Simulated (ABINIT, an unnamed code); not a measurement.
# Quasiparticle gap of TaAlO4 (Cmmm) in ABINIT, part 2 of 3

How does a plane-wave GW calculation on TaAlO4 (Cmmm) run from the first input to the gap?

ABINIT 10.8.3; LDA and many-body steps on it, plane waves. Known limits of the many-body steps: not at the basis limit; no spin-orbit coupling; coarse k mesh.

So far. Step 2 (Ground state): The gap is direct, at Γ.

## 3. Bands along the symmetry lines

Level of this step: DFT, LDA, plane waves, norm-conserving pseudopotentials (ABINIT).

Levels along a band path, at the cheap level, show where the edges lie and whether the meshes to come will hold them.

Input file run.abi:

```
acell 3*1.0 Angstrom
rprim 
  3.224356000000 -3.279989000000 0.000000000000
  3.224356000000 3.279989000000 0.000000000000
  0.000000000000 0.000000000000 3.013948000000
ntypat 3
znucl 73 13 8
natom 6
typat 1 2 3 3 3 3
xred 
  0.000000000000 0.000000000000 0.000000000000
  0.500000000000 0.500000000000 0.500000000000
  0.691802000000 0.691802000000 0.000000000000
  0.798437000000 0.201563000000 0.500000000000
  0.201563000000 0.798437000000 0.500000000000
  0.308198000000 0.308198000000 0.000000000000
pp_dirpath "pseudos"
pseudos "Ta.upf, Al.upf, O.upf"
ecut 36
iscf -2
irdden 1
kptopt 0
nkpt 92
kpt 
  0.00000000 0.00000000 0.00000000
  -0.06250000 0.06250000 0.00000000
  -0.12500000 0.12500000 0.00000000
  -0.18750000 0.18750000 0.00000000
  -0.25000000 0.25000000 0.00000000
  -0.31250000 0.31250000 0.00000000
  -0.37500000 0.37500000 0.00000000
  -0.43750000 0.43750000 0.00000000
  -0.50000000 0.50000000 0.00000000
  -0.49894891 0.50105109 0.00000000
  -0.49789781 0.50210219 0.00000000
  -0.49684672 0.50315328 0.00000000
  -0.49579562 0.50420438 0.00000000
  -0.49474453 0.50525547 0.00000000
  -0.49369344 0.50630656 0.00000000
  -0.49264234 0.50735766 0.00000000
  -0.49159125 0.50840875 0.00000000
  0.49159125 0.49159125 0.00000000
  0.43014234 0.43014234 0.00000000
  0.36869344 0.36869344 0.00000000
  0.30724453 0.30724453 0.00000000
  0.24579562 0.24579562 0.00000000
  0.18434672 0.18434672 0.00000000
  0.12289781 0.12289781 0.00000000
  0.06144891 0.06144891 0.00000000
  0.00000000 0.00000000 0.00000000
  0.00000000 0.00000000 0.06250000
  0.00000000 0.00000000 0.12500000
  0.00000000 0.00000000 0.18750000
  0.00000000 0.00000000 0.25000000
  0.00000000 0.00000000 0.31250000
  0.00000000 0.00000000 0.37500000
  0.00000000 0.00000000 0.43750000
  0.00000000 0.00000000 0.50000000
  0.06144891 0.06144891 0.50000000
  0.12289781 0.12289781 0.50000000
  0.18434672 0.18434672 0.50000000
  0.24579562 0.24579562 0.50000000
  0.30724453 0.30724453 0.50000000
  0.36869344 0.36869344 0.50000000
  0.43014234 0.43014234 0.50000000
  0.49159125 0.49159125 0.50000000
  -0.49159125 0.50840875 0.50000000
  -0.49264234 0.50735766 0.50000000
  -0.49369344 0.50630656 0.50000000
  -0.49474453 0.50525547 0.50000000
  -0.49579562 0.50420438 0.50000000
  -0.49684672 0.50315328 0.50000000
  -0.49789781 0.50210219 0.50000000
  -0.49894891 0.50105109 0.50000000
  -0.50000000 0.50000000 0.50000000
  -0.50000000 0.50000000 0.43750000
  -0.50000000 0.50000000 0.37500000
  -0.50000000 0.50000000 0.31250000
  -0.50000000 0.50000000 0.25000000
  -0.50000000 0.50000000 0.18750000
  -0.50000000 0.50000000 0.12500000
  -0.50000000 0.50000000 0.06250000
  -0.50000000 0.50000000 0.00000000
  0.00000000 0.00000000 0.00000000
  0.00000000 0.06250000 0.00000000
  0.00000000 0.12500000 0.00000000
  0.00000000 0.18750000 0.00000000
  0.00000000 0.25000000 0.00000000
  0.00000000 0.31250000 0.00000000
  0.00000000 0.37500000 0.00000000
  0.00000000 0.43750000 0.00000000
  0.00000000 0.50000000 0.00000000
  0.00000000 0.50000000 0.06250000
  0.00000000 0.50000000 0.12500000
  0.00000000 0.50000000 0.18750000
  0.00000000 0.50000000 0.25000000
  0.00000000 0.50000000 0.31250000
  0.00000000 0.50000000 0.37500000
  0.00000000 0.50000000 0.43750000
  0.00000000 0.50000000 0.50000000
  0.00000000 0.43750000 0.50000000
  0.00000000 0.37500000 0.50000000
  0.00000000 0.31250000 0.50000000
  0.00000000 0.25000000 0.50000000
  0.00000000 0.18750000 0.50000000
  0.00000000 0.12500000 0.50000000
  0.00000000 0.06250000 0.50000000
  0.00000000 0.00000000 0.50000000
  -0.06250000 0.06250000 0.50000000
  -0.12500000 0.12500000 0.50000000
  -0.18750000 0.18750000 0.50000000
  -0.25000000 0.25000000 0.50000000
  -0.31250000 0.31250000 0.50000000
  -0.37500000 0.37500000 0.50000000
  -0.43750000 0.43750000 0.50000000
  -0.50000000 0.50000000 0.50000000
istwfk *1
nband 27
nbdbuf 2
tolwfr 1e-08
nstep 40
prtwf 0
prtvol 0
indata_prefix "in"
outdata_prefix "out"
tmpdata_prefix "tmp"
```

On the command line:

```bash
OMP_NUM_THREADS=1 mpirun -n 4 abinit run.abi > log
```

Numbers of over 12 decimals in the logs are rounded to 6 here.

Log:

```text
.Version 10.8.3 of ABINIT. v10.8.2 released Aug 2026.

 Symmetries : space group Cm m m (# 65); Bravais oC (1-face-center ortho.)
[... echo of the input left out ...]
== DATASET  1 ==================================================================
-   mpi_nproc: 4, omp_nthreads: 1 (-1 if OMP is not activated)

--- !DatasetInfo
iteration_state: {dtset: 1, }
dimensions: {natom: 6, nkpt: 92, mband: 27, nsppol: 1, nspinor: 1, nspden: 1, mpw: 4468, }
cutoff_energies: {ecut:  36.0, pawecutdg:  -1.0, }
electrons: {nelect:   4.00000000E+01, charge:   0.00000000E+00, occopt:   1.00000000E+00, tsmear:   1.00000000E-02, }

 Real(R)+Recip(G) space primitive vectors, cartesian coordinates (Bohr,Bohr^-1):
 R(1)=  6.0931498 -6.1982809  0.0000000  G(1)=  0.0820594 -0.0806675  0.0000000
 R(2)=  6.0931498  6.1982809  0.0000000  G(2)=  0.0820594  0.0806675  0.0000000
 R(3)=  0.0000000  0.0000000  5.6955363  G(3)=  0.0000000  0.0000000  0.1755761
 Unit cell volume ucvol=  4.3020725E+02 bohr^3
 Angles (23,13,12)=  9.00000000E+01  9.00000000E+01  9.09801013E+01 degrees

 getcut: wavevector=  0.0000  0.0000  0.0000  ngfft=  48  48  32
         ecut(hartree)=     36.000   => boxcut(ratio)=   2.04496

--- Pseudopotential description ------------------------------------------------
- Ta Generated using ONCVPSP code by D. R. Hamann
- 73.00000  13.00000  180309                  znucl, zion, pspdat
12 -1012 3 -1 1432                            pspcod,pspxc,lmax,lloc,mmax
     nproj     2     2     2     2
  pspatm : epsatm=   21.65286212
         --- l  ekb(1:nproj) -->
             0   11.831622    1.485322
             1    5.658098    0.820586
             2    1.819325    0.225059
[...]
pspatm: atomic psp has been read  and splines computed

- Al Generated using ONCVPSP code by D. R. Hamann
- 13.00000   3.00000  180309                  znucl, zion, pspdat
12 -1012 2 -1 1854                            pspcod,pspxc,lmax,lloc,mmax
     nproj     2     2     2     0
  pspatm : epsatm=    0.57439143
         --- l  ekb(1:nproj) -->
[...]
pspatm: atomic psp has been read  and splines computed

- O Generated using ONCVPSP code by D. R. Hamann
-  8.00000   6.00000  201201                  znucl, zion, pspdat
12 -1012 2 -1 926                             pspcod,pspxc,lmax,lloc,mmax
     nproj     2     2     1     0
  pspatm : epsatm=    6.27558587
         --- l  ekb(1:nproj) -->
[...]
2   -1.033686
 pspatm: atomic psp has been read  and splines computed

--------------------------------------------------------------------------------

================================================================================
 prteigrs : about to open file out_EIG
 Non-SCF case, kpt    1 (  0.00000  0.00000  0.00000), residuals and eigenvalues=
  5.18E-09  9.15E-09  7.99E-09  9.43E-09  2.26E-09  1.86E-09  6.28E-09  3.95E-09
[...]
Non-SCF case, kpt   92 ( -0.50000  0.50000  0.50000), residuals and eigenvalues=
[...]
3.8700E-02  4.9039E-02  1.2225E-01  1.4809E-01  1.5783E-01  1.5920E-01
  1.6930E-01  1.8222E-01  3.2771E-01  3.3280E-01  3.7009E-01  5.0397E-01
[...]
--- !ResultsGS
iteration_state: {dtset: 1, }
comment   : Summary of ground state results
lattice_vectors:
- [  6.0931498,  -6.1982809,   0.0000000, ]
- [  6.0931498,   6.1982809,   0.0000000, ]
- [  0.0000000,   0.0000000,   5.6955363, ]
lattice_lengths: [   8.69167,    8.69167,    5.69554, ]
lattice_angles: [ 90.000,  90.000,  90.980, ] # degrees, (23, 13, 12)
lattice_volume:   4.3020725E+02
convergence: {deltae:  0.000E+00, res2:  0.000E+00, residm:  1.000E-08, diffor:  0.000E+00, }
etotal    :  -1.33900333E+02
entropy   :   0.00000000E+00
fermie    :   2.06010108E-01
cartesian_stress_tensor: null
pressure_GPa: null
xred      :
- [  0.0000E+00,   0.0000E+00,   0.0000E+00, Ta]
- [  5.0000E-01,   5.0000E-01,   5.0000E-01, Al]
- [  6.9180E-01,   6.9180E-01,   0.0000E+00,  O]
- [  7.9844E-01,   2.0156E-01,   5.0000E-01,  O]
- [  2.0156E-01,   7.9844E-01,   5.0000E-01,  O]
- [  3.0820E-01,   3.0820E-01,   0.0000E+00,  O]
cartesian_forces: null
force_length_stats: {min: null, max: null, mean: null, }

 Integrated electronic density in atomic spheres:
 ------------------------------------------------
 Atom  Sphere_radius  Integrated_density
[...]
================================================================================

 ----iterations are completed or convergence reached----

 Mean square residual over all n,k,spin=   59.700E-10; max=  99.998E-10
 reduced coordinates (array xred) for    6 atoms
[...]
cartesian coordinates (angstrom) at end:
    1      0.000000     0.000000     0.000000
    2      3.224356     0.000000     1.506974
    3      4.461232     0.000000     0.000000
    4      3.224356    -1.957740     1.506974
    5      3.224356     1.957740     1.506974
    6      1.987480     0.000000     0.000000
 length scales=  1.889726125908  1.889726125908  1.889726125908 bohr
              =  1.000000000000  1.000000000000  1.000000000000 angstroms
 prteigrs : about to open file out_EIG
 Eigenvalues (hartree) for nkpt=  92  k points:
 kpt#   1, nband= 27, wtk=  1.00000, kpt=  0.0000  0.0000  0.0000 (reduced coord)
[...]
kpt#   2, nband= 27, wtk=  1.00000, kpt= -0.0625  0.0625  0.0000 (reduced coord)
[...]
kpt#   3, nband= 27, wtk=  1.00000, kpt= -0.1250  0.1250  0.0000 (reduced coord)
[...]
kpt#  91, nband= 27, wtk=  1.00000, kpt= -0.4375  0.4375  0.5000 (reduced coord)
[...]
0.53313    0.53341    0.59692
 kpt#  92, nband= 27, wtk=  1.00000, kpt= -0.5000  0.5000  0.5000 (reduced coord)
[...]
-0.02075   -0.01913   -0.01621    0.03144    0.03870    0.04904    0.12225    0.14809
   0.15783    0.15920    0.16930    0.18222    0.32771    0.33280    0.37009    0.50397
   0.53166    0.53457    0.59148

== END DATASET(S) ==============================================================
================================================================================

 -outvars: echo values of variables after computation  --------
            nband          27
             nkpt          92
          spgroup          65
 [... the other variables as echoed above ...]

 Calculation completed.
```

This step gave:

```
gap                        : 1.715 eV
k of the valence top       : 0, 0, 0
k of the conduction bottom : 0, 0, 0
least direct gap           : 1.715 eV
```

The gap is 1.715 eV, as in the run before at this level.

The electronic bands at the labelled points (eV, zero at the top of the highest filled band):

```
     point  band 17  band 18  band 19  band 20  band 21  band 22  band 23  band 24
         Γ    -1.27    -0.54    -0.52     0.00     1.72     4.02     4.75     5.54
         Y    -1.71    -1.41    -1.21    -1.07     2.04     4.09     5.10     6.41
        C0    -1.71    -1.42    -1.20    -1.07     2.04     4.09     5.10     6.42
jump to Σ0    -1.71    -1.42    -1.20    -1.07     2.04     4.09     5.10     6.42
         Γ    -1.27    -0.54    -0.52     0.00     1.72     4.02     4.75     5.54
         Z    -2.60    -2.54    -1.04    -0.92     4.04     4.32     4.38     8.06
        A0    -1.31    -1.27    -1.00    -0.65     3.31     3.45     4.46     8.11
jump to E0    -1.31    -1.27    -1.00    -0.65     3.31     3.45     4.46     8.11
         T    -1.31    -1.27    -1.00    -0.65     3.31     3.45     4.46     8.11
         Y    -1.71    -1.41    -1.21    -1.07     2.04     4.09     5.10     6.41
 jump to Γ    -1.27    -0.54    -0.52     0.00     1.72     4.02     4.75     5.54
         S    -2.19    -1.50    -0.86    -0.71     2.05     3.84     4.59     7.56
         R    -2.09    -2.03    -1.60    -0.86     3.31     3.53     4.46     8.38
         Z    -2.60    -2.54    -1.04    -0.92     4.04     4.32     4.38     8.06
         T    -1.31    -1.27    -1.00    -0.65     3.31     3.45     4.46     8.11
```

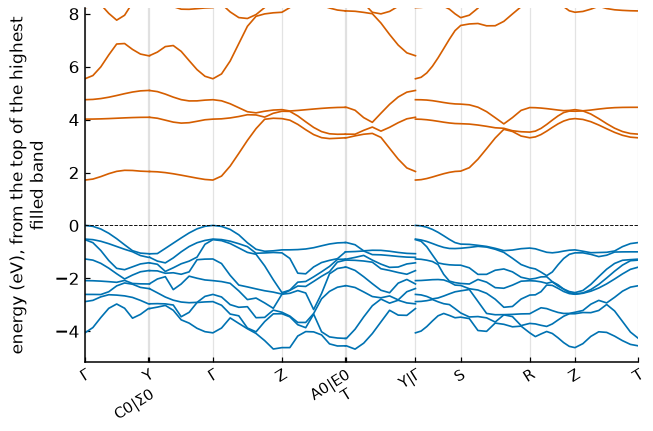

Electronic bands along the path; lines of filled and empty bands in two colours.

## 4. Empty states on the mesh, 2×2×4 mesh, 131 bands

The sums over transitions need many empty states on a uniform mesh; this step solves for them.

Input file run.abi:

```
acell 3*1.0 Angstrom
rprim 
  3.224356000000 -3.279989000000 0.000000000000
  3.224356000000 3.279989000000 0.000000000000
  0.000000000000 0.000000000000 3.013948000000
ntypat 3
znucl 73 13 8
natom 6
typat 1 2 3 3 3 3
xred 
  0.000000000000 0.000000000000 0.000000000000
  0.500000000000 0.500000000000 0.500000000000
  0.691802000000 0.691802000000 0.000000000000
  0.798437000000 0.201563000000 0.500000000000
  0.201563000000 0.798437000000 0.500000000000
  0.308198000000 0.308198000000 0.000000000000
pp_dirpath "pseudos"
pseudos "Ta.upf, Al.upf, O.upf"
ecut 36
ngkpt 2 2 4
nshiftk 1
shiftk 0 0 0
kptopt 1
chksymbreak 0
irdden 1
istwfk *1
nband 131
prtvol 0
optdriver 6
gwr_task "HDIAGO"
paral_kgb 0
occopt 1
indata_prefix "in"
outdata_prefix "out"
tmpdata_prefix "tmp"
```

Log:

```text
[banner, memory and clock lines left out]
.Version 10.8.3 of ABINIT. v10.8.2 released Aug 2026.

 Symmetries : space group Cm m m (# 65); Bravais oC (1-face-center ortho.)
[... echo of the input left out ...]
== DATASET  1 ==================================================================
-   mpi_nproc: 4, omp_nthreads: 1 (-1 if OMP is not activated)

--- !DatasetInfo
iteration_state: {dtset: 1, }
dimensions: {natom: 6, nkpt: 9, mband: 131, nsppol: 1, nspinor: 1, nspden: 1, mpw: 4468, }
cutoff_energies: {ecut:  36.0, pawecutdg:  -1.0, }
electrons: {nelect:   4.00000000E+01, charge:   0.00000000E+00, occopt:   1.00000000E+00, tsmear:   1.00000000E-02, }

.Using double precision arithmetic; gwpc =  8

- Reading GS density from: in_DEN

--- Pseudopotential description ------------------------------------------------
- Ta Generated using ONCVPSP code by D. R. Hamann
- 73.00000  13.00000  180309                  znucl, zion, pspdat
12 -1012 3 -1 1432                            pspcod,pspxc,lmax,lloc,mmax
     nproj     2     2     2     2
  pspatm : epsatm=   21.65286212
         --- l  ekb(1:nproj) -->
             0   11.831622    1.485322
             1    5.658098    0.820586
             2    1.819325    0.225059
[...]
pspatm: atomic psp has been read  and splines computed

- Al Generated using ONCVPSP code by D. R. Hamann
- 13.00000   3.00000  180309                  znucl, zion, pspdat
12 -1012 2 -1 1854                            pspcod,pspxc,lmax,lloc,mmax
     nproj     2     2     2     0
  pspatm : epsatm=    0.57439143
         --- l  ekb(1:nproj) -->
[...]
pspatm: atomic psp has been read  and splines computed

- O Generated using ONCVPSP code by D. R. Hamann
-  8.00000   6.00000  201201                  znucl, zion, pspdat
12 -1012 2 -1 926                             pspcod,pspxc,lmax,lloc,mmax
     nproj     2     2     1     0
  pspatm : epsatm=    6.27558587
         --- l  ekb(1:nproj) -->
             0    6.026028    0.816167
             1   -4.798959   -1.172522
             2   -1.033686
 pspatm: atomic psp has been read  and splines computed

   1.89318388E+03                                ecore*ucvol(ha*bohr**3)

 Total charge density [el/Bohr^3]
)     Maximum=    9.5427E-01  at reduced coord.    0.2500    0.8333    0.5000
)     Minimum=    9.2839E-04  at reduced coord.    0.5000    0.5000    0.5000
   Integrated=    4.0000E+01

 === KS gaps after direct diagonalization ===
 Direct band gap semiconductor
 Fundamental gap:     1.715 (eV)
   VBM:     5.606 (eV) at k: [ 0.0000E+00,  0.0000E+00,  0.0000E+00]
   CBM:     7.321 (eV) at k: [ 0.0000E+00,  0.0000E+00,  0.0000E+00]
 Direct gap:         1.715 (eV) at k: [ 0.0000E+00,  0.0000E+00,  0.0000E+00]

== END DATASET(S) ==============================================================

 -outvars: echo values of variables after computation  --------
           etotal      0.0000000000E+00
            nband         131
             nkpt           9
          spgroup          65
 [... the other variables as echoed above ...]

 Calculation completed.
```

This step gave:

| Property | Result |
| --- | --- |
| gap | 1.715 eV |
| k of the valence top | 0, 0, 0 |
| k of the conduction bottom | 0, 0, 0 |
| least direct gap | 1.715 eV |
| k points computed | 9 |
| lowest point of the top converged band, above the valence top | 69.2128 eV |

On this mesh the gap is 1.715 eV.

## 5. Screening, 2×2×4 mesh, 123 bands, screening to 176.9 eV

The RPA dielectric matrix is built and inverted for each q.

This step: RPA screening on LDA, plane waves, norm-conserving pseudopotentials.

Changes to run.abi since step 4:

```diff
@@ -24,10 +24,11 @@
 chksymbreak 0
-irdden 1
 istwfk *1
-nband 131
-prtvol 0
-optdriver 6
-gwr_task "HDIAGO"
-paral_kgb 0
 occopt 1
+irdwfk 1
+optdriver 3
+nband 123
+ecuteps 6.5
+inclvkb 2
+awtr 1
+symchi 1
 indata_prefix "in"
```

Log:

```text
.Version 10.8.3 of ABINIT. v10.8.2 released Aug 2026.

 Symmetries : space group Cm m m (# 65); Bravais oC (1-face-center ortho.)
[... echo of the input left out ...]
== DATASET  1 ==================================================================
-   mpi_nproc: 4, omp_nthreads: 1 (-1 if OMP is not activated)

--- !DatasetInfo
iteration_state: {dtset: 1, }
dimensions: {natom: 6, nkpt: 9, mband: 123, nsppol: 1, nspinor: 1, nspden: 1, mpw: 4468, }
cutoff_energies: {ecut:  36.0, pawecutdg:  -1.0, }
electrons: {nelect:   4.00000000E+01, charge:   0.00000000E+00, occopt:   1.00000000E+00, tsmear:   1.00000000E-02, }

 SCREENING: Calculation of the susceptibility and dielectric matrices

 Based on a program developped by R.W. Godby, V. Olevano, G. Onida, and L. Reining.
 Incorporated in ABINIT by V. Olevano, G.-M. Rignanese, and M. Torrent.
.Using double precision arithmetic ; gwpc =  8

[... cell and pseudopotentials left out ...]
--------------------------------------------------------------------------------

 ==== K-mesh for the wavefunctions ====
 Number of points in the irreducible wedge :     9
[... list of points left out ...]
 Together with  8 symmetry operations and time-reversal symmetry
 yields    16 points in the full Brillouin Zone.

 ==== Q-mesh for the screening function ====
 Number of points in the irreducible wedge :     9
[... list of points left out ...]
 Together with  8 symmetry operations and time-reversal symmetry
 yields    16 points in the full Brillouin Zone.

 setmesh: FFT mesh size selected  =    36x   36x   24
          total number of points  =        31104

 vcoul_init : cutoff-mode = AUXILIARY_FUNCTION
 q-points for optical limit:   1
     1)      0.000010    0.000020    0.000030

- screening: taking advantage of time-reversal symmetry
- Maximum band index for partially occupied states nbvw = 20
- Remaining bands to be divided among processors   nbcw = 103
- Number of bands treated by each node ~25

 Number of electrons calculated from density =   40.0000; Expected =   40.0000
 average of density, n =  0.092978
 r_s =    1.3693
 omega_plasma =   29.4135 [eV]

 calculating chi0 at frequencies [eV] :
  1    0.000000E+00    0.000000E+00
  2    0.000000E+00    2.941350E+01

--------------------------------------------------------------------------------
  q-point number  1        q = ( 0.000000, 0.000000, 0.000000) [r.l.u.]
--------------------------------------------------------------------------------
[... chi0 elements left out ...]
 For q-point:  0.000010 0.000020 0.000030
  dielectric constant =   5.4600
  dielectric constant without local fields =   5.8941

  Average fulfillment of the sum rule on Im[epsilon] for q-point    1 :     67.69  [%]
[... wings left out ...]
  q-point number  2        q = ( 0.500000, 0.000000, 0.000000) [r.l.u.]
--------------------------------------------------------------------------------
[... chi0 elements left out ...]
  Average fulfillment of the sum rule on Im[epsilon] for q-point    2 :     75.92  [%]

 [... 7 further q-points ...]
```

This step gave:

* ε∞ with local fields, on this mesh, along the program's q direction: 5.46
* the same without local fields: 5.894
* plasma frequency: 29.41 eV
* plane waves in the screening matrix: 319

Local fields lower ε∞ by 7 %. On a Γ-centred mesh this coarse the value itself is usually too large, while a short band sum pulls it down.

(Continued in part 3 of 3.)

[Paths, hosts, dates, memory and timing lines, banners, echoed tables and standing remarks are left out of the program output.]

[Logs are printed without paths, hosts, clocks, repeated set-up lines and the standing remarks that a program may print on its own settings, such as how far it seeks lower states.]

[Runs of the session that timed out or met a known fault of the program may be left out.]

[Hosts, paths, dates, database ids (printed as entryN), source tags and the programs' standing remarks are cut or masked in the printed files.]

[G0W0 gaps are taken among the corrected bands and points alone; a level outside them can change the order at an edge.]

[Where the unnamed code stands beside ABINIT at settings called matched, ABINIT's density can come from a denser mesh and the files from another edition; pairs whose starting gaps differed by over 0.03 eV were left out, so agreement reads better than it is.]
